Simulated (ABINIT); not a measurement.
Two runs on H4C (I-43m).

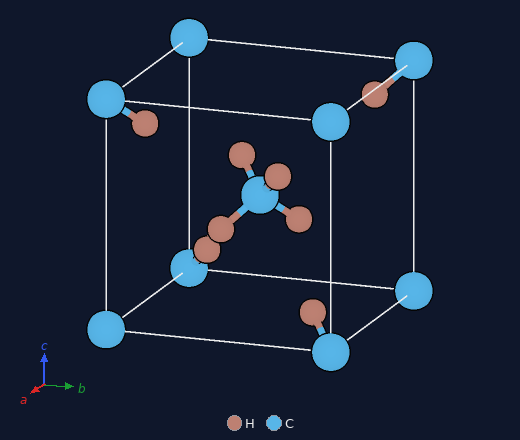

The structure (hydrogen pink, carbon blue). Bonds to atoms that aren't drawn are left out. Some periodic images of atoms are drawn too.

```
H C
1.0
    -2.47892    2.47892    2.47892
     2.47892   -2.47892    2.47892
     2.47892    2.47892   -2.47892
H C
4 1
Direct
  0.00000 0.00000 0.74631
  0.74631 0.00000 0.00000
  0.00000 0.74631 0.00000
  0.25369 0.25369 0.25369
  0.00000 0.00000 0.00000
```

The cell and positions are those that the Materials Project relaxed with its own functionals (PBE, PBE+U or r2SCAN), kept fixed.

The first (ABINIT, G0W0 on LDA, norm-conserving files, 4×4×4 mesh, 29 bands, screening to 87.1 eV, Godby-Needs plasmon pole) moved the gap on the mesh from 7.29 eV to 11.60 eV.

**Question.** What gap does the second give (ABINIT, QSGW on LDA, norm-conserving files, 4×4×4 mesh, 29 bands, screening to 87.1 eV, Godby-Needs plasmon pole, carried to self-consistency)?

13.22 eV, that is +1.62 eV from the first. Updating levels and orbitals weakens the screening, and without vertex terms the gap overshoots.

In the updated screening the q = 0 part is built from Kohn-Sham bands under a rigid shift, the other q from the quasiparticle levels.

Measured cost of this study's runs, whether or not they are used above (ABINIT, LDA, H4C, 5 atoms, cutoff 37 Ha), all on 4 MPI ranks of Arm Neoverse V1, shared host:

| run | k-mesh | bands | screening cutoff | frequencies | runs | wall time |
| --- | --- | --- | --- | --- | --- | --- |
| SCF | 6×6×6 | – | – | – | 1 | 7.1 s |
| states at fixed density | 4×4×4 | 33 | – | – | 1 | 8.2 s |
| screening | 4×4×4 | 29 | 3.2 Ha | plasmon pole | 1 | 3.7 s |
| G0W0 self-energy | 4×4×4 | 29 | 3.2 Ha | plasmon pole | 1 | 2.5 s |
| QSGW self-energy, one cycle | 4×4×4 | 29 | 3.2 Ha | plasmon pole | 6 | 30 to 31 s each |
| screening, one cycle | 4×4×4 | 29 | 3.2 Ha | plasmon pole | 10 | 2.3 to 3.4 s each |

Each time is that of one step. Some steps read the files of earlier runs, which need not all be listed here.

[Paths, hosts, dates, memory and timing lines, banners, echoed tables and standing remarks are left out of the program output.]

[Logs are printed without paths, hosts, clocks, repeated set-up lines and the standing remarks that a program may print on its own settings, such as how far it seeks lower states.]

[Runs of the session that timed out or met a known fault of the program may be left out.]

[Hosts, paths, dates, database ids (printed as entryN), source tags and the programs' standing remarks are cut or masked in the printed files.]

[G0W0 gaps are taken among the corrected bands and points alone; a level outside them can change the order at an edge.]

[Where the unnamed code stands beside ABINIT at settings called matched, ABINIT's density can come from a denser mesh and the files from another edition; pairs whose starting gaps differed by over 0.03 eV were left out, so agreement reads better than it is.]
